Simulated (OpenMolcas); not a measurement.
# Ir⁴⁺ among point charges: CASSCF and CASPT2 levels and susceptibility

How does a field of 2 point charges split the states of Ir⁴⁺, and what χT follows?

Program: OpenMolcas 26.06. Level of theory: state-averaged CASSCF and CASPT2, spin-orbit coupling by RASSI with atomic mean-field integrals. These are calculated values, not measurements, unless marked.

## Step 1: Starting point

```
Species                           : Ir⁴⁺ (iridium, Z = 77, 73 electrons)
Basis                             : ANO-RCC-VDZP [7s6p4d2f], 59 functions
Scalar Hamiltonian                : DKH2, point nucleus
Inactive shells                   : 1s 2s 2p 3s 3p 3d 4s 4p 4d 4f 5s 5p
Active space                      : 5 electrons in 5 orbitals (5d)
Some configurations of this space : 5d⁵
Orbitals                          : optimised for each spin and parity, averaged over all roots
```

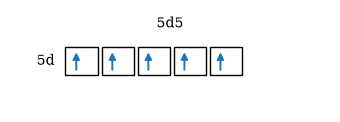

The shells outside the core, filled by Hund's rule for the drawing.

The ion sits among 2 point charges of -1 e arranged as a linear pair (D∞h), 1.95 Å from the ion.

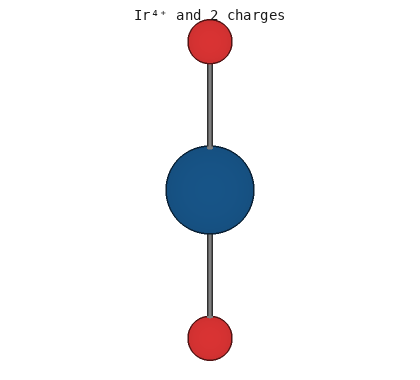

The ion and the point charges (red).

Each step is its own input file, run in one work folder so that later steps find the files of earlier ones. Labels, J, g values, rates, χT and fits are worked out afterwards by a script from the matrices that RASSI stores. The input lists half of the charges; inversion (Group=XYZ) makes the rest.

## Step 2: GATEWAY and SEWARD: basis and integrals

Contents of a.inp:

```
&GATEWAY
Coord
1

Ir 0.0 0.0 0.0
Basis=ANO-RCC-VDZP
Group=XYZ
NoMove
AngMom=0.0 0.0 0.0
AMFI
XField
1 Angstrom 0
0.000000 0.000000 1.950000 -1.000000
&SEWARD
```

On the command line:

```sh
$ OMP_NUM_THREADS=1 MOLCAS_MEM=1689 MOLCAS_PROJECT=a pymolcas a.inp > a.log
```

The program printed:

```text
Basis set label: IR.ANO-RCC...7S6P4D2F.

      Electronic valence basis set:
      ------------------
      Associated Effective Charge  77.000000 au
      Associated Actual Charge     77.000000 au
      Nuclear Model: Point charge

      Shell  nPrim  nBasis  Cartesian Spherical Contaminant
         s      24       7        X
         p      21       6        X
         d      15       4                 X
         f      11       2                 X
                  Relativistic Douglas-Kroll-Hess integrals:
                    - DKH order of Hamiltonian: 2
                    - DKH order of Properties : 0
                  Atomic mean-field integrals
```

## Step 3: Reference wave functions, sextets of even parity, 1 root

Contents of a.inp:

```
&RASSCF
FileOrb=start.orb
Symmetry=1
Spin=6
nActEl=5 0 0
Inactive=15 19
Ras2=5 0
CIRoot=1 1 1
SDav=1
CIMx=300
Iter=120 100
PrWF=0.3
OrbListing=Nothing
MaxOrb=0
>>> COPY $Project.JobIph JOB001
```

start.orb holds the contracted functions of the basis, ordered by shell, or the orbitals of the step before.

The program printed, shortened:

```text
[...]
      Number of active orbitals                  5
[...]
      Spin quantum number                      2.5
[...]
      Active orbitals                            5   0
[...]
      Number of CSFs                             1
      Number of root(s) required                 1
[...]
      Convergence after  8 iterations
[...]
      Natural orbitals and occupation numbers for root  1
      sym 1:   1.000000   1.000000   1.000000   1.000000   1.000000
::    RASSCF root number  1 Total energy: -17809.49134296
```

## Step 4: Reference wave functions, quartets of even parity, 24 roots

Contents of a.inp:

```
&RASSCF
FileOrb=start.orb
Symmetry=1
Spin=4
nActEl=5 0 0
Inactive=15 19
Ras2=5 0
CIRoot=24 24 1
SDav=24
CIMx=300
Iter=120 100
PrWF=0.3
OrbListing=Nothing
MaxOrb=0
>>> COPY $Project.JobIph JOB002
```

On the command line:

```sh
$ OMP_NUM_THREADS=1 MOLCAS_MEM=1689 MOLCAS_PROJECT=a pymolcas a.inp > a.log
```

The program printed, shortened:

```text
[...]
      Number of active orbitals                  5
[...]
      Spin quantum number                      1.5
[...]
      Active orbitals                            5   0
[...]
      Number of CSFs                            24
      Number of root(s) required                24
[...]
      Convergence after  7 iterations
[...]
      Natural orbitals and occupation numbers for root  1
      sym 1:   1.734505   1.000000   0.265495   1.000000   1.000000
      Natural orbitals and occupation numbers for root  2
      sym 1:   1.000000   1.000000   0.265495   1.000000   1.734505
      Natural orbitals and occupation numbers for root  3
      sym 1:   1.306539   0.693461   1.000000   0.693461   1.306539
::    RASSCF root number  1 Total energy: -17809.38570491
::    RASSCF root number  2 Total energy: -17809.38570491
::    RASSCF root number  3 Total energy: -17809.37516007
[...]
::    RASSCF root number 21 Total energy: -17809.26993543
::    RASSCF root number 22 Total energy: -17809.26993543
::    RASSCF root number 23 Total energy: -17809.25356719
::    RASSCF root number 24 Total energy: -17809.25356719
```

## Step 5: Reference wave functions, doublets of even parity, 75 roots

Contents of a.inp:

```
&RASSCF
FileOrb=start.orb
Symmetry=1
Spin=2
nActEl=5 0 0
Inactive=15 19
Ras2=5 0
CIRoot=75 75 1
SDav=75
CIMx=300
Iter=120 100
PrWF=0.3
OrbListing=Nothing
MaxOrb=0
>>> COPY $Project.JobIph JOB003
```

The program printed, shortened:

```text
[...]
      Number of active orbitals                  5
[...]
      Spin quantum number                      0.5
[...]
      Active orbitals                            5   0
[...]
      Number of CSFs                            75
      Number of root(s) required                75
[...]
      Convergence after  7 iterations
[...]
      Natural orbitals and occupation numbers for root  1
      sym 1:   0.407527   1.000000   1.296237   1.000000   1.296237
      Natural orbitals and occupation numbers for root  2
      sym 1:   0.407527   1.000000   1.296237   1.000000   1.296237
      Natural orbitals and occupation numbers for root  3
      sym 1:   1.260496   1.103556   0.625111   0.757642   1.253195
::    RASSCF root number  1 Total energy: -17809.32149869
::    RASSCF root number  2 Total energy: -17809.32149869
::    RASSCF root number  3 Total energy: -17809.32047398
[...]
::    RASSCF root number 27 Total energy: -17809.29101306
::    RASSCF root number 28 Total energy: -17809.28215873
::    RASSCF root number 29 Total energy: -17809.28215873
::    RASSCF root number 30 Total energy: -17809.27672172
```

## Step 6: State interaction with spin-orbit coupling

Contents of a.inp:

```
&RASSI
NrOfJobIphs=3 1 24 75
1
1 2 3 4 5 6 7 8 9 10 11 12 13 14 15 16 17 18 19 20 21 22 23 24
1 2 3 4 5 6 7 8 9 10 11 12 13 14 15 16 17 18 19 20 21 22 23 24 25 26 27
28 29 30 31 32 33 34 35 36 37 38 39 40 41 42 43 44 45 46 47 48 49 50 51
52 53 54 55 56 57 58 59 60 61 62 63 64 65 66 67 68 69 70 71 72 73 74 75
IphNames
JOB001
JOB002
JOB003
EJob
SpinOrbit
DIPRint=1.0
SOCoupling=1000.0
Subsets=2
Property=9
'ANGMOM' 1 'ANGMOM' 2 'ANGMOM' 3 'MLTPL  1' 1 'MLTPL  1' 2 'MLTPL  1' 3
'AMFI' 1 'AMFI' 2 'AMFI' 3
SOProperty=3
'ANGMOM' 1 'ANGMOM' 2 'ANGMOM' 3
```

The program printed:

```text
SPIN-FREE ENERGIES:
  (Shifted by EMIN (a.u.) =     -17809.4913429646)

 SF State       Relative EMIN(au)   Rel lowest level(eV)    D:o, cm**(-1)      L_eff

     1             0.0000000000        0.0000000000              0.0000         0.0
     2             0.1056380498        2.8745577765          23184.8720         3.5
     3             0.1056380498        2.8745577765          23184.8720         3.5
     4             0.1161828974        3.1614976953          25499.1986         3.9
     5             0.1161828974        3.1614976953          25499.1986         3.9
     6             0.1180498683        3.2123005629          25908.9513         3.8
     7             0.1180498683        3.2123005629          25908.9513         3.8
     8             0.1245261557        3.3885293197          27330.3321         4.0
     9             0.1261822837        3.4335948582          27693.8102         1.6
    10             0.1261822837        3.4335948582          27693.8102         1.6
    11             0.1290445122        3.5114800651          28321.9968         4.0
    12             0.1290445122        3.5114800651          28321.9968         4.0
    13             0.1407459974        3.8298936990          30890.1759         2.8
    14             0.1407459974        3.8298936990          30890.1759         2.8
    15             0.1496722286        4.0727888239          32849.2572         1.0
    16             0.1619865077        4.4078774279          35551.9291         2.0
    26             0.1698442789        4.6216982745          37276.5105         5.4
    27             0.1698442789        4.6216982745          37276.5105         5.4
    28             0.1708689832        4.6495818994          37501.4071         5.7
    29             0.1708689832        4.6495818994          37501.4071         5.7
    30             0.1711009736        4.6558946802          37552.3231         5.7
    31             0.1729483707        4.7061649170          37957.7799         5.8
    32             0.1729483707        4.7061649170          37957.7799         5.8
    33             0.1735614713        4.7228482326          38092.3399         5.8
    34             0.1735614713        4.7228482326          38092.3399         5.8
    35             0.1745129179        4.7487384146          38301.1583         5.8
    36             0.1745129179        4.7487384146          38301.1583         5.8
    17             0.1764885263        4.8024974568          38734.7542         1.9
    18             0.1764885263        4.8024974568          38734.7542         1.9
    37             0.1831936486        4.9849531291          40206.3585         6.0
    38             0.1831936486        4.9849531291          40206.3585         6.0
    39             0.1835527988        4.9947261042          40285.1828         3.5
    40             0.1835527988        4.9947261042          40285.1828         3.5
    41             0.1861238310        5.0646874559          40849.4592         3.4
    42             0.1889207907        5.1407966045          41463.3209         3.3
    43             0.1889207907        5.1407966045          41463.3209         3.3
    44             0.1932378988        5.2582711004          42410.8166         3.3
    45             0.1932378988        5.2582711004          42410.8166         3.3
    46             0.1940228649        5.2796311182          42583.0968         5.0
    47             0.1940228649        5.2796311182          42583.0968         5.0
Eigenvalues of complex Hamiltonian:
   -----------------------------------
  (Shifted by EMIN (a.u.) =     -17809.4913429646)

 SO State       Relative EMIN(au)   Rel lowest level(eV)    D:o, cm**(-1)     J-value

     1            -0.0203460382        0.0000000000              0.0000         1.2
     2            -0.0203460382        0.0000000000              0.0000         1.2
     3            -0.0185202545        0.0496821059            400.7132         2.1
     4            -0.0185202545        0.0496821059            400.7132         2.1
     5            -0.0176366157        0.0737271419            594.6495         2.5
     6            -0.0176366157        0.0737271419            594.6495         2.5
     7             0.0545185028        2.0371679422          16430.8675         1.4
     8             0.0545185028        2.0371679422          16430.8675         1.4
     9             0.0726335404        2.5301032254          20406.6587         2.2
    10             0.0726335404        2.5301032254          20406.6587         2.2
    11             0.0745453362        2.5821258411          20826.2494         2.1
    12             0.0745453362        2.5821258411          20826.2494         2.1
    13             0.0804201467        2.7419875779          22115.6213         2.2
    14             0.0804201467        2.7419875779          22115.6213         2.2
    15             0.0883961259        2.9590250285          23866.1464         2.4
    16             0.0883961259        2.9590250285          23866.1464         2.4
    17             0.0906489116        3.0203264491          24360.5757         2.7
    18             0.0906489116        3.0203264491          24360.5757         2.7
    19             0.0925290338        3.0714871810          24773.2148         3.3
    20             0.0925290338        3.0714871810          24773.2148         3.3
    21             0.0957723017        3.1597409974          25485.0298         3.6
    22             0.0957723017        3.1597409974          25485.0298         3.6
    23             0.0966221872        3.1828675611          25671.5582         3.6
    24             0.0966221872        3.1828675611          25671.5582         3.6
    25             0.0970123466        3.1934843375          25757.1882         3.7
    26             0.0970123466        3.1934843375          25757.1882         3.7
    27             0.1021286877        3.3327070723          26880.0953         4.8
    28             0.1021286877        3.3327070723          26880.0953         4.8
    29             0.1022596231        3.3362700067          26908.8323         3.4
    30             0.1022596231        3.3362700067          26908.8323         3.4
    31             0.1035812310        3.3722327891          27198.8917         3.8
    32             0.1035812310        3.3722327891          27198.8917         3.8
    33             0.1058996913        3.4353213078          27707.7349         2.8
    34             0.1058996913        3.4353213078          27707.7349         2.8
    35             0.1064717366        3.4508874536          27833.2844         2.1
    36             0.1064717366        3.4508874536          27833.2844         2.1
    37             0.1085953828        3.5086748112          28299.3709         1.9
    38             0.1085953828        3.5086748112          28299.3709         1.9
    39             0.1127366514        3.6213644691          29208.2742         4.0
    40             0.1127366514        3.6213644691          29208.2742         4.0
    41             0.1132844801        3.6362716490          29328.5088         3.6
Weights of the five most important spin-orbit-free states for each spin-orbit state.

 SO State  Total energy (au)           Spin-free states, spin, and weights
 -------------------------------------------------------------------------------------------------------
    1        -0.020346       1 2.5  0.8349   10 1.5  0.0578    9 1.5  0.0578   17 1.5  0.0109   18 1.5  0.0109
    2        -0.020346       1 2.5  0.8349   10 1.5  0.0578    9 1.5  0.0578   17 1.5  0.0109   18 1.5  0.0109
    3        -0.018520       1 2.5  0.8689   15 1.5  0.0408   10 1.5  0.0227    9 1.5  0.0227   17 1.5  0.0114
    4        -0.018520       1 2.5  0.8689   15 1.5  0.0408   10 1.5  0.0227    9 1.5  0.0227   17 1.5  0.0114
    5        -0.017637       1 2.5  0.8846   15 1.5  0.0620   18 1.5  0.0114   17 1.5  0.0114   10 1.5  0.0090
    6        -0.017637       1 2.5  0.8846   15 1.5  0.0620   18 1.5  0.0114   17 1.5  0.0114   10 1.5  0.0090
    7         0.054519       2 1.5  0.1352    3 1.5  0.1352    9 1.5  0.0981   10 1.5  0.0981    1 2.5  0.0759
    8         0.054519       2 1.5  0.1352    3 1.5  0.1352    9 1.5  0.0981   10 1.5  0.0981    1 2.5  0.0759
    9         0.072634       2 1.5  0.3636    3 1.5  0.3636    4 1.5  0.0653    5 1.5  0.0653   51 0.5  0.0315
   10         0.072634       2 1.5  0.3636    3 1.5  0.3636    4 1.5  0.0653    5 1.5  0.0653   51 0.5  0.0315
   11         0.074545       6 1.5  0.1005    7 1.5  0.1005    3 1.5  0.0743    2 1.5  0.0743   42 0.5  0.0654
   12         0.074545       6 1.5  0.1005    7 1.5  0.1005    3 1.5  0.0743    2 1.5  0.0743   42 0.5  0.0654
```

These steps: 34 s of run time, 1 thread of Arm Neoverse V1, shared host.

Spin-free states, with their symmetry labels:

```csv
state,degeneracy,E (cm-1),free-ion L (%)
6Sigma,1,0,S (100)
4Delta,2,23185,G (62)
4Phi,2,25499,G (90)
4Pi,2,25909,G (90)
4Sigma,1,27330,G (99)
4Pi,2,27694,P (54)
4Gamma,2,28322,G (100)
4Delta,2,30890,D (65)
4Sigma,1,32849,P (100)
4Sigma,1,35552,D (99)
2Gamma,2,37277,I (60)
2Pi,2,37501,I (84)
2Sigma,1,37552,I (89)
2Delta,2,37958,I (91)
2H,2,38092,I (84)
2Phi,2,38301,I (88)
4Pi,2,38735,D (47)
2I,2,40206,I (100)
2Delta,2,40285,D (35)
2Sigma,1,40849,F (79)
2Pi,2,41463,D (51)
2Pi,2,42411,F (72)
2Gamma,2,42583,G (46)
2Sigma,1,42785,D (88)
```

With spin-orbit coupling:

```json
{"E (cm-1)": "0.0", "Degeneracy": "2", "2S+1": "6", "g": "0.00 0.00 9.63"}
{"E (cm-1)": "400.7", "Degeneracy": "2", "2S+1": "6", "g": "0.00 0.00 5.82"}
{"E (cm-1)": "594.6", "Degeneracy": "2", "2S+1": "6", "g": "1.95 5.85 5.85"}
{"E (cm-1)": "16431", "Degeneracy": "2", "2S+1": "4", "g": "0.00 0.00 6.10"}
{"E (cm-1)": "20407", "Degeneracy": "2", "2S+1": "4", "g": "0.00 0.00 9.48"}
{"E (cm-1)": "20826", "Degeneracy": "2", "2S+1": "4", "g": "0.00 0.00 3.28"}
{"E (cm-1)": "22116", "Degeneracy": "2", "2S+1": "4", "g": "0.00 0.00 2.96"}
{"E (cm-1)": "23866", "Degeneracy": "2", "2S+1": "4", "g": "0.88 2.38 2.38"}
{"E (cm-1)": "24361", "Degeneracy": "2", "2S+1": "4", "g": "0.00 0.00 11.46"}
{"E (cm-1)": "24773", "Degeneracy": "2", "2S+1": "4", "g": "0.00 0.00 7.11"}
{"E (cm-1)": "25485", "Degeneracy": "2", "2S+1": "4", "g": "0.00 0.00 8.33"}
{"E (cm-1)": "25672", "Degeneracy": "2", "2S+1": "4", "g": "0.28 2.70 2.70"}
{"E (cm-1)": "25757", "Degeneracy": "2", "2S+1": "4", "g": "0.00 0.00 4.88"}
{"E (cm-1)": "26880", "Degeneracy": "2", "2S+1": "4", "g": "0.00 0.00 4.25"}
{"E (cm-1)": "26909", "Degeneracy": "2", "2S+1": "4", "g": "0.54 2.75 2.75"}
{"E (cm-1)": "27199", "Degeneracy": "2", "2S+1": "4", "g": "1.58 1.58 2.01"}
{"E (cm-1)": "27708", "Degeneracy": "2", "2S+1": "4", "g": "0.00 0.00 1.91"}
{"E (cm-1)": "27833", "Degeneracy": "2", "2S+1": "4", "g": "0.00 0.00 6.55"}
{"E (cm-1)": "28299", "Degeneracy": "2", "2S+1": "4", "g": "0.00 0.00 13.34"}
{"E (cm-1)": "29208", "Degeneracy": "2", "2S+1": "4", "g": "0.00 0.00 3.49"}
{"E (cm-1)": "29329", "Degeneracy": "2", "2S+1": "4", "g": "0.00 0.00 3.53"}
{"E (cm-1)": "29685", "Degeneracy": "2", "2S+1": "4", "g": "0.43 0.43 1.42"}
{"E (cm-1)": "30150", "Degeneracy": "2", "2S+1": "4", "g": "0.00 0.00 9.97"}
{"E (cm-1)": "30174", "Degeneracy": "2", "2S+1": "4", "g": "0.95 4.43 4.43"}
```

The table of states holds 24 of 58 computed; the rest, higher up, is left out. Principal g values are given for doublets only; a zero marks a field direction without first-order Zeeman splitting.

Powder χT (cm³ K/mol): 2.91 at 2 K, 2.92 at 5 K, 2.94 at 10 K, 2.98 at 20 K, 3.10 at 50 K, 3.30 at 100 K, 3.48 at 150 K, 3.62 at 200 K, 3.73 at 250 K, 3.81 at 300 K.

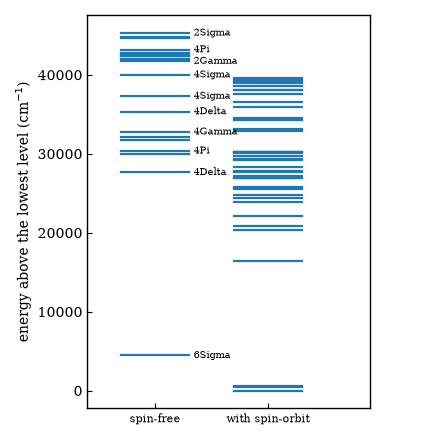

The states in the field without (left) and with (right) spin-orbit coupling.

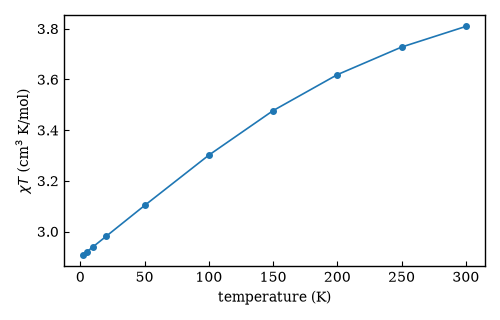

χT against temperature.

Orbitals of the lowest block (energies include the constant potential of the surroundings):

```csv
shell,space,energy (hartree),mean occupation,⟨r²⟩ (bohr²)
1s,inactive,-2807.4131,2.000,0.000388
2s,inactive,-497.8673,2.000,0.00633
2p,inactive,-434.7349,6.000,0.00529
3s,inactive,-119.7797,2.000,0.0413
3p,inactive,-100.8746,6.000,0.0421
3d,inactive,-79.0545,10.000,0.0352
4s,inactive,-27.7619,2.000,0.203
4p,inactive,-21.4161,6.000,0.229
4d,inactive,-13.2684,10.000,0.264
4f,inactive,-4.2076,14.000,0.341
5s,inactive,-5.3906,2.000,1.10
5p,inactive,-3.6064,6.000,1.42
5d,RAS2,,5.000,2.50
```

(Part 1 of 2 ends here.)
